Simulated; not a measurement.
# Preparing AlClO (Pmmn) as a host crystal

Aim: the runs on the perfect crystal AlClO (Pmmn) that a defect calculation needs first.

Main program and level: unnamed code; plane-wave PAW DFT, PBEsol; single point of the host's primitive cell on a dense mesh, in the first sound run; inputs show where later runs differ.

**1. Starting point**

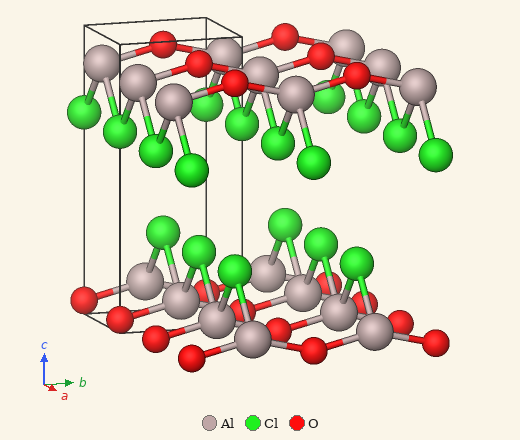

Start, viewed slightly off an axis; aluminium light grey, chlorine green, oxygen red. 3×2×1 cells are drawn. Some periodic images of atoms are drawn too.

**2. Primitive cell on a dense mesh**

A dense mesh gives the host's converged energy, against which the supercell's sampling is tested.

The input, dense/input.yaml:

```yaml
crystal:
  lattice:
    - [3.1388512231, 0.0, 0.0]
    - [0.0, 3.6378670591, 0.0]
    - [0.0, 0.0, 8.2874769945]
  atoms:
    - { symbol: Al, position: [0.5, 0.0, 0.9007079656] }
    - { symbol: Al, position: [0.0, 0.5, 0.0992920344] }
    - { symbol: Cl, position: [0.0, 0.0, 0.6983615182] }
    - { symbol: Cl, position: [0.5, 0.5, 0.3016384818] }
    - { symbol: O, position: [0.5, 0.5, 0.9532312664] }
    - { symbol: O, position: [0.0, 0.0, 0.0467687336] }
basis:
  ecutwfc: 420
  xc_grid: 2
hamiltonian:
  xc: pbesol
kpoints:
  mp_grid: { grid: [9, 8, 4] }
scf:
  occupations: { method: fermi_dirac, width: 0.01 }
  max_iter: 80
```

Command:

```console
> dft run input.yaml --threads 4 --pin off --max-ram 15073MiB --backend cpu --events-out ev --progress --plain --runs-dir out
```

Numbers of over 12 decimals in the logs are rounded to 6 here.

What it wrote:

```text
Engine: dft, aarch64-unknown-linux-gnu
Pseudopotentials: kind: paw
Pseudopotential: Al, paw, valence charge 3, recommended cutoff 420 eV (normal), Al.paw
Pseudopotential: Cl, paw, valence charge 7, recommended cutoff 420 eV (normal), Cl.paw
Pseudopotential: O, paw, valence charge 6, recommended cutoff 420 eV (normal), O.paw
Functional definition: PBEsol
  exchange = pbesol_x
  correlation = pbesol_c
Crystal: 6 atoms, lattice volume = 94.632 Å³
Basis set: ecut = 420 eV, 1805 PW (Γ), exchange–correlation on 48×50×120 points (8 copies of the dense FFT grid, shifted against one another)
Bands: 22, of which v1, the nominal top of the filled ones, is band 16 counted from 1 (15 counted from 0)
Symmetry: 8 space group operations
Space group: Pmmn (ITA 59), of the structure as read, at distance tolerance 4.6e-5 Å
k-points: 75 of 288
Non-local potential: Al, projectors of the file, l = 0: 2, l = 1: 2, l = 2: 1
Non-local potential: Cl, projectors of the file, l = 0: 2, l = 1: 2, l = 2: 2
Non-local potential: O, projectors of the file, l = 0: 2, l = 1: 2, l = 2: 1
PAW form: soft (Blöchl's): semilocal exchange-correlation on the pseudo side does not see the compensation charge
PAW frozen core: Al, regenerated for the run's functional, and the local potential with it (the file was generated under x = pbe(κ = 0.804, μ = 0.219515), c = pbe(β = 0.066725))
PAW frozen core: Cl, regenerated for the run's functional, and the local potential with it (the file was generated under x = pbe(κ = 0.804, μ = 0.219515), c = pbe(β = 0.066725))
PAW frozen core: O, regenerated for the run's functional, and the local potential with it (the file was generated under x = pbe(κ = 0.804, μ = 0.219515), c = pbe(β = 0.066725))
PAW one-centre angular grid: Al, 110 points (default); XC on 64 Gauss nodes
PAW one-centre angular grid: Cl, 110 points (default); XC on 64 Gauss nodes
PAW one-centre angular grid: O, 110 points (default); XC on 64 Gauss nodes
Initial density: superposition of atomic densities (neutral atoms: chi_scale 0, normalization atom), corrected by the library's trained network
Initial wavefunctions: pseudopotential atomic-orbital guess
Functional: x = pbesol(κ = 0.804, μ = 0.123457), c = pbesol(β = 0.046)
SCF iter   1: F=—  HF=-4301.719943 eV  |F-HF|=—  |Δ(HF+E_count)|=         —  Δρ=9.32e-3  dr2=7.02e-2  ethr=1.77e-3  ⟨swp⟩=7.5  Hψ=9983  notcnv=0
preconditioner: auto → Resta (q_TF=auto, 2.277 Å⁻¹)  ε∞=3.2  [insulator: Δε(μ)=5.620 eV  Ē_g=14.453 eV  σ=0.010 eV  W_gap=1.00  n_scr=18 (ndim 8)  ℏωp=21.6 eV  f_vac=0.109  D(μ)=0.00/eV (n_scr^D=0)  ε∞_Penn≈3.2]
SCF iter   2: F=—  HF=-4301.699980 eV  |F-HF|=—  |Δ(HF+E_count)|=   2.00e-2  Δρ=2.19e-3  dr2=4.06e-3  ethr=2.20e-4  ⟨swp⟩=2.1  Hψ=3640  notcnv=0  defer=124
SCF iter   3: F=—  HF=-4301.699458 eV  |F-HF|=—  |Δ(HF+E_count)|=   5.22e-4  Δρ=9.04e-4  dr2=5.71e-4  ethr=1.27e-5  ⟨swp⟩=2.7  Hψ=2740  notcnv=0  defer=49
automatic band count: iteration 3 solves 21 bands in place of 22: the levels show a gap, and the empty bands left out lie too high to hold charge; the band table lists the bands solved (type scf.n_extra_bands for more)
SCF iter   4: F=—  HF=-4301.699518 eV  |F-HF|=—  |Δ(HF+E_count)|=   6.02e-5  Δρ=2.88e-4  dr2=4.76e-5  ethr=1.78e-6  ⟨swp⟩=2.7  Hψ=2654  notcnv=0  defer=49
SCF iter   5: F=—  HF=-4301.699545 eV  |F-HF|=—  |Δ(HF+E_count)|=   2.68e-5  Δρ=3.41e-5  dr2=1.13e-6  ethr=1.49e-7  ⟨swp⟩=2.5  Hψ=2764  notcnv=0  defer=49
SCF iter   6: F=-4301.699547 eV  HF=-4301.699547 eV  |F-HF|=5.62e-8  |Δ(HF+E_count)|=   2.08e-6  Δρ=7.69e-6  dr2=9.31e-8  ethr=3.13e-10  ⟨swp⟩=3.0  Hψ=4118  notcnv=0
SCF 1 converged in 6 iterations: F = -4301.699547 eV  dr2 = 9.31e-8
  greatest PAW one-centre occupation: 0.907 electrons in one spin orbital (limit 2), on the Cl atom at site 3 (counted from 0), in its partial waves of l = 0
SCF converged after 6 iterations
Free energy (F): -4301.699547 eV
Harris-Foulkes:  -4301.699547 eV  (|F-HF|=5.62e-8)
Internal energy: -4301.699547 eV  (E = F + TS)
E sigma→0 (E₀):  -4301.699547 eV
Fermi energy:    5.913495 eV
--- Per-component energies (eV) ---
  E_band       = -86.879471
  E_kinetic    = 731.724627
  E_local      = -1992.559497  (includes V_loc(G=0)·N_el)
  E_nonlocal   = 172.546487
  E_hartree    = 784.589113
  E_xc         = -440.557666
  E_vxc        = -493.630332  (∫ρ·V_xc dr)
  E_paw        = -2498.516714  (= ΣΔE_a)
  E_vpaw       = -74.147891  (= ΣTr[D̂ρ^β])
  E_aug_tail   = 0.005165  (compensation charges beyond the density's cutoff)
  E_ewald      = -1059.196780
  E_core_change = 0.265718  (= ΣΔE_core)
  E_smearing   = -0.000000  (= −TS)
  E_closure    = 0.000000  (closes the sum)
  Σ components = -4301.699547   (vs F -4301.699547, Δ=0.00e0)
```

Run time: 1.5 s. Hardware: 4 threads of Arm Neoverse V2, shared host; peak memory 0.42 GiB; 5.6 s of CPU time.

**3. Self-consistent run**

This step: plane-wave PAW DFT, PBEsol; single point of the defect-free supercell, a test of its k-points.

System of this step: AlClO (Pmmn). The cell holds 240 atoms: 80 Al, 80 Cl and 80 O. Its edges and angles: a = 15.694 Å, b = 15.848 Å, c = 16.575 Å, α = 90.0°, β = 90.0°, γ = 66.7°.

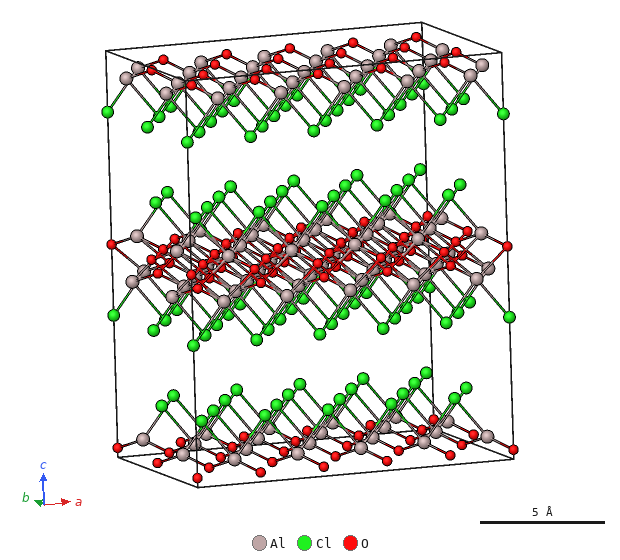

The cell of this step (aluminium light grey, chlorine green, oxygen red). Bonds to atoms that aren't drawn are left out. Some periodic images of atoms are drawn too.

The input, pristine.sampling/input.yaml:

```yaml
crystal:
  lattice:
    - [15.6942561156, 0.0, 0.0]
    - [6.2777024463, 14.5514682363, 0.0]
    - [0.0, 0.0, 16.574953989]
  atoms:
    - { symbol: Al, position: [0.0, 0.25, 0.4503539828] }
    - { symbol: Al, position: [0.1, 0.0, 0.4503539828] }
    - { symbol: Al, position: [0.05, 0.375, 0.0496460172] }
    - { symbol: Al, position: [0.15, 0.125, 0.0496460172] }
    - { symbol: Cl, position: [0.0, 0.0, 0.3491807591] }
    - { symbol: Cl, position: [0.1, 0.25, 0.3491807591] }
    - { symbol: Cl, position: [0.05, 0.125, 0.1508192409] }
    - { symbol: Cl, position: [0.15, 0.375, 0.1508192409] }
    - { symbol: O, position: [0.05, 0.125, 0.4766156332] }
    - { symbol: O, position: [0.15, 0.375, 0.4766156332] }
    - { symbol: O, position: [0.0, 0.0, 0.0233843668] }
    - { symbol: O, position: [0.1, 0.25, 0.0233843668] }
    - { symbol: Al, position: [0.0, 0.25, 0.9503539828] }
    - { symbol: Al, position: [0.1, 0.0, 0.9503539828] }
    - { symbol: Al, position: [0.05, 0.375, 0.5496460172] }
    - { symbol: Al, position: [0.15, 0.125, 0.5496460172] }
    - { symbol: Cl, position: [0.0, 0.0, 0.8491807591] }
    - { symbol: Cl, position: [0.1, 0.25, 0.8491807591] }
    - { symbol: Cl, position: [0.05, 0.125, 0.6508192409] }
    - { symbol: Cl, position: [0.15, 0.375, 0.6508192409] }
    - { symbol: O, position: [0.05, 0.125, 0.9766156332] }
    - { symbol: O, position: [0.15, 0.375, 0.9766156332] }
    - { symbol: O, position: [0.0, 0.0, 0.5233843668] }
    - { symbol: O, position: [0.1, 0.25, 0.5233843668] }
    - { symbol: Al, position: [0.0, 0.75, 0.4503539828] }
    - { symbol: Al, position: [0.1, 0.5, 0.4503539828] }
    - { symbol: Al, position: [0.05, 0.875, 0.0496460172] }
    - { symbol: Al, position: [0.15, 0.625, 0.0496460172] }
    - { symbol: Cl, position: [0.0, 0.5, 0.3491807591] }
    - { symbol: Cl, position: [0.1, 0.75, 0.3491807591] }
[... 204 atom lines left out ...]
    - { symbol: Cl, position: [0.85, 0.625, 0.6508192409] }
    - { symbol: Cl, position: [0.95, 0.875, 0.6508192409] }
    - { symbol: O, position: [0.85, 0.625, 0.9766156332] }
    - { symbol: O, position: [0.95, 0.875, 0.9766156332] }
    - { symbol: O, position: [0.8, 0.5, 0.5233843668] }
    - { symbol: O, position: [0.9, 0.75, 0.5233843668] }
basis:
  ecutwfc: 420
  xc_grid: 2
hamiltonian:
  xc: pbesol
kpoints:
  mp_grid: { grid: [1, 1, 1] }
scf:
  occupations: { method: fermi_dirac, width: 0.01 }
  max_iter: 80
```

What it wrote:

```text
[...]
Crystal: 240 atoms, lattice volume = 3785.296 Å³
Basis set: ecut = 420 eV, 73975 PW (Γ), exchange–correlation on 216×216×240 points (8 copies of the dense FFT grid, shifted against one another)
Bands: 880, of which v1, the nominal top of the filled ones, is band 640 counted from 1 (639 counted from 0)
Symmetry: 160 space group operations
[...]
k-points: 1
[...]
SCF iter   1: F=—  HF=-172068.595408 eV  |F-HF|=—  |Δ(HF+E_count)|=         —  Δρ=9.23e-3  dr2=2.78e0  ethr=1.77e-3  ⟨swp⟩=9.0  Hψ=4830  notcnv=0  defer=36
[...]
SCF iter   7: F=-172067.773734 eV  HF=-172067.773734 eV  |F-HF|=2.86e-7  |Δ(HF+E_count)|=   6.58e-6  Δρ=1.79e-6  dr2=1.36e-7  ethr=7.81e-11  ⟨swp⟩=3.0  Hψ=1766  notcnv=0
SCF 1 converged in 7 iterations: F = -172067.773734 eV  dr2 = 1.36e-7
[...]
SCF converged after 7 iterations
Free energy (F): -172067.773734 eV
[...]
Internal energy: -172067.773734 eV  (E = F + TS)
E sigma→0 (E₀):  -172067.773734 eV
Fermi energy:    5.887748 eV
[...]
```

The job ended after 78 s (4 threads; peak memory 6.5 GiB).

This step gave:

```yaml
energy_over_dense_mesh: 8.67e-4 eV/atom
```

(Part 1 of 3 ends here.)

[Logs are printed without paths, hosts, clocks, repeated set-up lines and the standing remarks that a program may print on its own settings, such as how far it seeks lower states.]

[Hosts, paths, dates, database ids (printed as entryN), source tags and the programs' standing remarks are cut or masked in the printed files.]

[Runs of the host that timed out are not shown.]

[For some hosts the program warned that the k-mesh of the response run may be too coarse for force constants and the static dielectric constant; such warnings are not always shown.]
